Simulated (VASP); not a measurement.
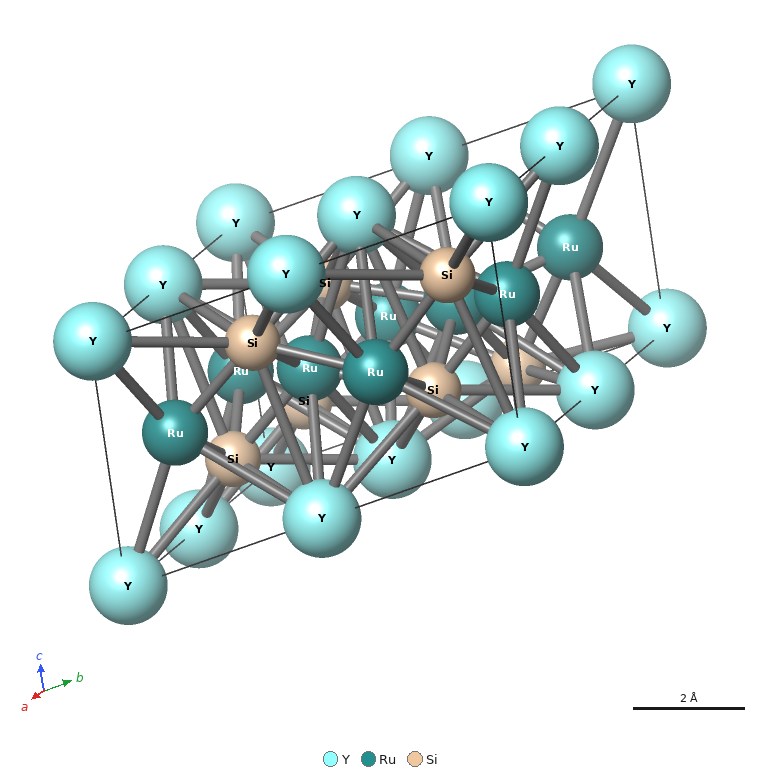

*The input geometry (ball-and-stick view of the cell of the calculation, seen slightly off an axis).*

Single-point calculation of Y4Ru8Si7 (part 1 of 3)

- system: Y4Ru8Si7 (defect cell, 19 atoms in the cell)
- method: Kohn-Sham DFT of a periodic cell, PBE, VASP PAW PBE potentials, recommended, no spin polarisation (VASP 6.6.1)

The structure derives from an entry of the Crystallography Open Database.

## INCAR
```
PREC = Accurate
ENCUT = 520
EDIFF = 1E-6
ISMEAR = -1
SIGMA = 0.05
LREAL = Auto
LASPH = True
NELM = 100
ALGO = Fast
ISIF = 2
LWAVE = False
LCHARG = False
GGA = PE
NBANDS = 107
```

## KPOINTS
```
Automatic mesh
0
Gamma
  2 2 3
```

## POSCAR
```
Y4Si7Ru8
1.0
    0.0000000000      8.2515520000      0.0000000000
    8.2515520000      0.0000000000      0.0000000000
    2.0628880000      2.0628880000     -4.7342130000
Y Ru Si
4 8 7
Direct
   -0.0068656330      0.0038441099      0.0059344605
   -0.0084518463      0.4918783946      0.0026515495
    0.5057005781      0.0060321521      0.0002091161
    0.5035136551      0.4934628186      0.0059401637
    0.3668727788      0.1081290903      0.5207714566
    0.1324902935      0.3911270929      0.4732241663
    0.3568781090      0.6458015746      0.4941769625
    0.1454690676      0.8572062050      0.4941680909
    0.8733094287      0.1237392872      0.5057554445
    0.6234097423      0.3736387901      0.5057545996
    0.8907957959      0.6328204477      0.4732283909
    0.6077975854      0.8672016345      0.5207799058
    0.1841825855      0.1798463104      0.2670701551
    0.3120229916      0.3206079221      0.7332671766
    0.2170793436      0.7174082514      0.1198792703
    0.6784064521      0.1787342692      0.2721567450
    0.8207004364      0.3210301925      0.7360296210
    0.6795152747      0.6845130012      0.2670781817
    0.8202746366      0.8123521270      0.7332749921
```

Hardware: 1 thread of Intel Xeon (Sapphire Rapids), 256 GiB of memory available, shared host.

Command:
```bash
cat potpaw_PBE.64/Y_sv/POTCAR potpaw_PBE.64/Ru_pv/POTCAR potpaw_PBE.64/Si/POTCAR > POTCAR
mpirun -np 1 vasp_std > vasp.out
```

## OSZICAR
```
N       E                     dE             d eps       ncg     rms          rms(c)
DAV:   1     0.174616505635E+04    0.17462E+04   -0.10214E+05  1808   0.173E+03
DAV:   2    -0.406828820607E+02   -0.17868E+04   -0.17383E+04  1800   0.491E+02
DAV:   3    -0.152631903459E+03   -0.11195E+03   -0.10799E+03  2288   0.989E+01
DAV:   4    -0.159264088551E+03   -0.66322E+01   -0.65888E+01  2576   0.182E+01
DAV:   5    -0.159537499128E+03   -0.27341E+00   -0.27328E+00  2288   0.343E+00    0.684E+01
RMM:   6    -0.154070686783E+03    0.54668E+01   -0.34606E+01  1811   0.173E+01    0.375E+01
RMM:   7    -0.162029132052E+03   -0.79584E+01   -0.29222E+01  2252   0.126E+01    0.443E+01
RMM:   8    -0.153019901747E+03    0.90092E+01   -0.33579E+01  2552   0.133E+01    0.235E+01
RMM:   9    -0.152002096627E+03    0.10178E+01   -0.81811E+00  2079   0.731E+00    0.106E+01
RMM:  10    -0.151430323715E+03    0.57177E+00   -0.34184E+00  1959   0.536E+00    0.625E+00
RMM:  11    -0.151083612133E+03    0.34671E+00   -0.13225E+00  2050   0.355E+00    0.238E+00
RMM:  12    -0.151074076257E+03    0.95359E-02   -0.54055E-01  2397   0.178E+00    0.185E+00
RMM:  13    -0.151063138875E+03    0.10937E-01   -0.16820E-01  2447   0.972E-01    0.894E-01
RMM:  14    -0.151068081006E+03   -0.49421E-02   -0.68784E-02  2714   0.508E-01    0.733E-01
RMM:  15    -0.151066852229E+03    0.12288E-02   -0.24429E-02  2591   0.351E-01    0.530E-01
RMM:  16    -0.151067088737E+03   -0.23651E-03   -0.10988E-02  2617   0.284E-01    0.207E-01
RMM:  17    -0.151067454097E+03   -0.36536E-03   -0.56816E-03  2758   0.162E-01    0.205E-01
RMM:  18    -0.151067444297E+03    0.97997E-05   -0.21422E-03  2877   0.909E-02    0.172E-01
RMM:  19    -0.151067482743E+03   -0.38445E-04   -0.90321E-04  2814   0.601E-02    0.557E-02
RMM:  20    -0.151067499512E+03   -0.16769E-04   -0.38239E-04  2865   0.374E-02    0.314E-02
RMM:  21    -0.151067507903E+03   -0.83917E-05   -0.17906E-04  2787   0.233E-02    0.346E-02
RMM:  22    -0.151067512946E+03   -0.50432E-05   -0.79126E-05  2676   0.159E-02    0.188E-02
RMM:  23    -0.151067515895E+03   -0.29489E-05   -0.36016E-05  2285   0.924E-03    0.112E-02
RMM:  24    -0.151067517353E+03   -0.14574E-05   -0.17630E-05  2093   0.619E-03    0.632E-03
RMM:  25    -0.151067518238E+03   -0.88545E-06   -0.61785E-06  1408   0.509E-03
   1 F= -.15106752E+03 E0= -.15102362E+03  d E =-.877911E-01
```

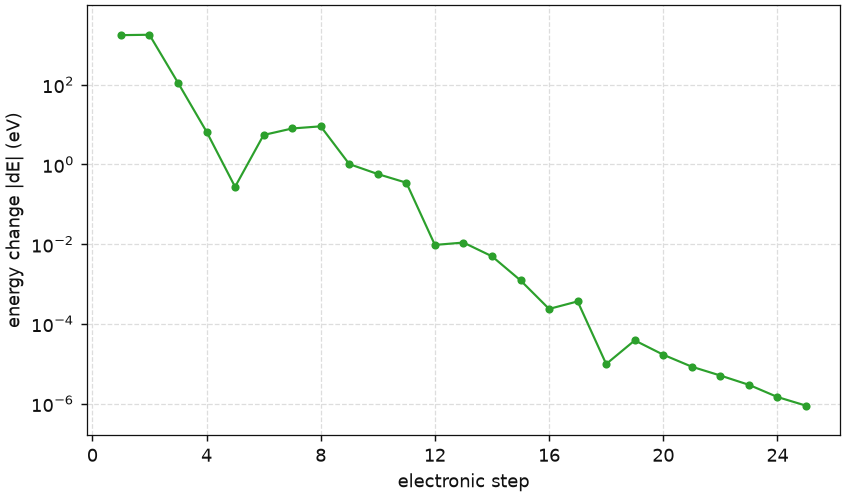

*Convergence of the self-consistent field: energy change |dE| against the electronic step.*

It takes 25 electronic steps. The density is held fixed in the first few steps, and dE rises again when its update begins.

## Parts of OUTCAR
```
PREC = Accurate
   ENCUT = 520
   EDIFF = 1E-6
   ISMEAR = -1
   LREAL = Auto
   LASPH = True
   NELM = 100
   ISIF = 2
   GGA = PE

 ion  position               nearest neighbor table
   1  0.993  0.004  0.006-  15 3.03  11 3.05   5 3.10   9 3.11   9 3.11  16 3.12  17 3.13  13 3.16
                            18 3.18  14 3.19  19 3.20  12 3.23   8 3.24   6 3.28   8 3.32  19 3.45
   2  0.992  0.492  0.003-  15 3.03  17 3.05   6 3.09  11 3.09  10 3.11   9 3.11   7 3.12   8 3.12
                            16 3.14  19 3.14  14 3.14  11 3.16   6 3.16  13 3.20  18 3.20  17 3.48
   3  0.506  0.006  0.000-   8 3.05   7 3.05  15 3.07  10 3.09   9 3.09  16 3.09  12 3.12   5 3.12
                             5 3.12  12 3.12  13 3.16  18 3.16  17 3.16  19 3.22  14 3.22  16 3.45
   4  0.504  0.493  0.006-  15 3.03   6 3.05  12 3.10  10 3.11  10 3.11  16 3.12  17 3.13  18 3.16
                            13 3.18  19 3.19  14 3.20   5 3.23   7 3.24  11 3.28   7 3.32  14 3.45
   5  0.367  0.108  0.521-  13 2.36  16 2.37  14 2.41  12 2.81   8 2.84  10 3.00   6 3.03   1 3.10
                             3 3.12   3 3.12   4 3.23
   6  0.132  0.391  0.473-  14 2.36  13 2.38  17 2.38  15 2.58  11 2.82   7 2.86   9 2.98   5 3.03
                             4 3.05   2 3.09   2 3.16   1 3.28
   7  0.357  0.646  0.494-  18 2.45   8 2.47  14 2.47  15 2.62  12 2.84   6 2.86   3 3.05   2 3.12
                            10 3.14   4 3.24   4 3.32
   8  0.145  0.857  0.494-  13 2.45   7 2.47  19 2.47  15 2.62   5 2.84  11 2.86   3 3.05   2 3.12
                             9 3.14   1 3.24   1 3.32
   9  0.873  0.124  0.506-  19 2.36  13 2.36  16 2.36  17 2.37  10 2.92   6 2.98  12 3.00   3 3.09
                             2 3.11   1 3.11   1 3.11   8 3.14
  10  0.623  0.374  0.506-  14 2.36  18 2.36  16 2.36  17 2.37   9 2.92  11 2.98   5 3.00   3 3.09
                             2 3.11   4 3.11   4 3.11   7 3.14
  11  0.891  0.633  0.473-  19 2.36  18 2.38  17 2.38  15 2.58   6 2.82   8 2.86  10 2.98  12 3.03
                             1 3.05   2 3.09   2 3.16   4 3.28
  12  0.608  0.867  0.521-  18 2.36  16 2.37  19 2.41   5 2.81   7 2.84   9 3.00  11 3.03   4 3.10
                             3 3.12   3 3.12   1 3.23
  13  0.184  0.180  0.267-   5 2.36   9 2.36   6 2.38   8 2.45  14 2.53   3 3.16   1 3.16   4 3.18
                             2 3.20   1 3.50
  14  0.312  0.321  0.733-  10 2.36   6 2.36   5 2.41   7 2.47  13 2.53   2 3.14   1 3.19   4 3.20
                             3 3.22   4 3.45
  15  0.217  0.717  0.120-   6 2.58  11 2.58   8 2.62   7 2.62   2 3.03   4 3.03   1 3.03   3 3.07

  16  0.678  0.179  0.272-   9 2.36  10 2.36  12 2.37   5 2.37  17 2.54   3 3.09   1 3.12   4 3.12
                             2 3.14   3 3.45
  17  0.821  0.321  0.736-   9 2.37  10 2.37  11 2.38   6 2.38  16 2.54   2 3.05   1 3.13   4 3.13
                             3 3.16   2 3.48
  18  0.680  0.685  0.267-  12 2.36  10 2.36  11 2.38   7 2.45  19 2.53   3 3.16   4 3.16   1 3.18
                             2 3.20   4 3.50
  19  0.820  0.812  0.733-   9 2.36  11 2.36  12 2.41   8 2.47  18 2.53   2 3.14   4 3.19   1 3.20
                             3 3.22   1 3.45

  LATTYP: Found a base centered monoclinic cell.
 ALAT       =    11.1218319589
 B/A-ratio  =     1.0492387218
 C/A-ratio  =     0.5000000000
 COS(beta)  =    -0.4495490523

  Lattice vectors:

 A1 = (  -2.0628880000,   6.1886640000,   4.7342130000)
 A2 = (   6.1886640000,  -2.0628880000,   4.7342130000)
 A3 = (   2.0628880000,   2.0628880000,  -4.7342130000)

Analysis of symmetry for initial positions (statically):
=====================================================================
 Subroutine PRICEL returns:
 Original cell was already a primitive cell.

 Routine SETGRP: Setting up the symmetry group for a
 base centered monoclinic supercell.

 Subroutine GETGRP returns: Found  1 space group operations
 (whereof  1 operations were pure point group operations)
 out of a pool of  4 trial point group operations.

The static configuration has the point symmetry C_1 .

Analysis of symmetry for dynamics (positions and initial velocities):
=====================================================================
 Subroutine PRICEL returns:
 Original cell was already a primitive cell.

 Routine SETGRP: Setting up the symmetry group for a
 base centered monoclinic supercell.

 Subroutine GETGRP returns: Found  1 space group operations
 (whereof  1 operations were pure point group operations)
 out of a pool of  4 trial point group operations.

The dynamic configuration has the point symmetry C_1 .

 Subroutine INISYM returns: Found  1 space group operations
 (whereof  1 operations are pure point group operations),
 and found     1 'primitive' translations

----------------------------------------------------------------------------------------

                                     Primitive cell

  volume of cell :     322.3436

  direct lattice vectors                    reciprocal lattice vectors
     0.000000000  8.251552000  0.000000000     0.000000000  0.121189323  0.052807087
     8.251552000  0.000000000  0.000000000     0.121189323  0.000000000  0.052807087
     2.062888000  2.062888000 -4.734213000     0.000000000  0.000000000 -0.211228350

  length of vectors
     8.251552000  8.251552000  5.560915979     0.132194707  0.132194707  0.211228350

  position of ions in fractional coordinates (direct lattice)
     0.993134367  0.003844110  0.005934461
     0.991548154  0.491878395  0.002651550
     0.505700578  0.006032152  0.000209116
     0.503513655  0.493462819  0.005940164
     0.366872779  0.108129090  0.520771457
     0.132490293  0.391127093  0.473224166
     0.356878109  0.645801575  0.494176962
     0.145469068  0.857206205  0.494168091
     0.873309429  0.123739287  0.505755444
     0.623409742  0.373638790  0.505754600
     0.890795796  0.632820448  0.473228391
     0.607797585  0.867201634  0.520779906
     0.184182585  0.179846310  0.267070155
     0.312022992  0.320607922  0.733267177
     0.217079344  0.717408251  0.119879270
     0.678406452  0.178734269  0.272156745
     0.820700436  0.321030192  0.736029621
     0.679515275  0.684513001  0.267078182
     0.820274637  0.812352127  0.733274992

  ion indices of the primitive-cell ions
   primitive index   ion index
                 1           1
                 2           2
                 3           3
                 4           4
                 5           5
                 6           6
                 7           7
                 8           8
                 9           9
                10          10
                11          11
                12          12
                13          13
                14          14
                15          15
                16          16
                17          17
                18          18
                19          19

----------------------------------------------------------------------------------------

 KPOINTS: Automatic mesh

Automatic generation of k-mesh.
 Grid dimensions read from file:
 generate k-points for:    2    2    3

 Generating k-lattice:

  Cartesian coordinates                     Fractional coordinates (reciprocal lattice)
     0.000000000  0.060594661  0.026403544     0.500000000  0.000000000  0.000000000
     0.060594661  0.000000000  0.026403544     0.000000000  0.500000000  0.000000000
     0.000000000  0.000000000 -0.070409450     0.000000000  0.000000000  0.333333333

  Length of vectors
     0.066097353  0.066097353  0.070409450

  Shift w.r.t. Gamma in fractional coordinates (k-lattice)
     0.000000000  0.000000000  0.000000000

 Subroutine IBZKPT returns following result:
 ===========================================

 Found      8 irreducible k-points:

 Following reciprocal coordinates:
            Coordinates               Weight
  0.000000  0.000000  0.000000      1.000000
  0.500000  0.000000 -0.000000      1.000000
  0.000000  0.500000 -0.000000      1.000000
  0.500000  0.500000 -0.000000      1.000000
  0.000000  0.000000  0.333333      2.000000
  0.500000  0.000000  0.333333      2.000000
  0.000000  0.500000 -0.333333      2.000000
  0.500000  0.500000  0.333333      2.000000
   k-points           NKPTS =      8   k-points in BZ     NKDIM =      8   number of bands    NBANDS=    107
   number of dos      NEDOS =    301   number of ions     NIONS =     19
   total plane-waves  NPLWV = 172032
   dimension x,y,z NGX =    64 NGY =   64 NGZ =   42
   dimension x,y,z NGXF=   128 NGYF=  128 NGZF=   84
   ions per type =               4   8   7
   NGX,Y,Z   is equivalent  to a cutoff of  12.89, 12.89, 12.56 a.u.
   NGXF,Y,Z  is equivalent  to a cutoff of  25.79, 25.79, 25.11 a.u.
 SYSTEM =  unknown system
   PREC   = accura    normal or accurate (medium, high low for compatibility)
   ISTART =      0    job   : 0-new  1-cont  2-samecut
   ICHARG =      2    charge: 1-file 2-atom 10-const
   ISPIN  =      1    spin polarized calculation?
   LNONCOLLINEAR =      F non collinear calculations
   LSORBIT =      F    spin-orbit coupling
   LASPH  =      T    aspherical Exc in radial PAW
   ENCUT  =  520.0 eV  38.22 Ry    6.18 a.u.  15.34 15.34 10.34*2*pi/ulx,y,z
   NELM   =    100;   NELMIN=  2; NELMDL= -5     # of ELM steps
   EDIFF  = 0.1E-05   stopping-criterion for ELM
   LREAL  =      T    real-space projection
   EDIFFG = 0.1E-04   stopping-criterion for IOM
   NSW    =      0    number of steps for IOM
   IBRION =     -1    ionic relax: 0-MD 1-quasi-New 2-CG
   NFREE  =      0    steps in history (QN), initial steepest desc. (CG)
   ISIF   =      2    stress and relaxation
   ISYM   =      2    0-nonsym 1-usesym 2-fastsym
   POTIM  = 0.5000    time-step for ionic-motion
   TEBEG  =    0.0;   TEEND  =   0.0 temperature during run
   PSTRESS=    0.0 pullay stress
   NELECT =     184.0000    total number of electrons
   NUPDOWN=      -1.0000    fix difference up-down
   EMIN   =  10.00;   EMAX   =-10.00  energy-range for DOS
   EFERMI =   0.00;   METHOD = LEGACY
   ISMEAR =    -1;   SIGMA  =   0.05  broadening in eV -4-tet -1-fermi 0-gaus
   EFERMI_NEDOS =   21; number of points for ismear=-14 and -15
   IALGO  =     68    algorithm
   IMIX   =      4    mixing-type and parameters
     AMIX     =   0.40;   BMIX     =  1.00
     AMIX_MAG =   1.60;   BMIX_MAG =  1.00
  volume/ion in A,a.u.               =      16.97       114.49
  Fermi-wavevector in a.u.,A,eV,Ry     =   1.358025  2.566295 25.092296  1.844232
  Thomas-Fermi vector in A             =   2.484893
   LORBIT       =      0    0 simple, 1 ext, 2 COOP (PROOUT), +10 PAW based schemes
   GGA     = PE    functional components
   LHFCALC =     F    Hartree Fock is set to
   AEXX    =    0.0000 exact exchange contribution
   IVDW    =     0    specifies the selected vdW correction
   LEPSILON=     F    determine dielectric tensor
   LRPA    =     F    only Hartree local field effects (RPA)
 non-spin polarized calculation
 RMM-DIIS sequential band-by-band and
  energy-cutoff  :      520.00
  volume of cell :      322.34
 maximum number of plane-waves:      8694
 NGX is ok and might be reduce to    64
   NGX = 31   NGY = 31   NGZ = 21

 number of electron     183.9999998 magnetization

 Free energy of the ion-electron system (eV)
  ---------------------------------------------------
  ext. energy  EPLUGINS =         0.00000000
  ---------------------------------------------------
  free energy    TOTEN  =      -151.06751824 eV

  energy without entropy =     -150.97972715  energy(sigma->0) =     -151.02362270

 E-fermi :   8.2444     XC(G=0): -11.7320     alpha+bet :-15.7426

 val. band max:        8.2425546629   @ k =   0.0000   0.5000  -0.0000
 cond. band min:       8.2972849611   @ k =   0.5000   0.5000  -0.0000
 fundamental gap:      0.0547302982
 Fermi energy:         8.2443973820
```

The PBE single point behind this (19 atoms in its input) took 14 min (wall time) on one MPI rank of Intel Xeon Platinum 8488C (Sapphire Rapids). The machine was shared with other jobs, which can slow a run.
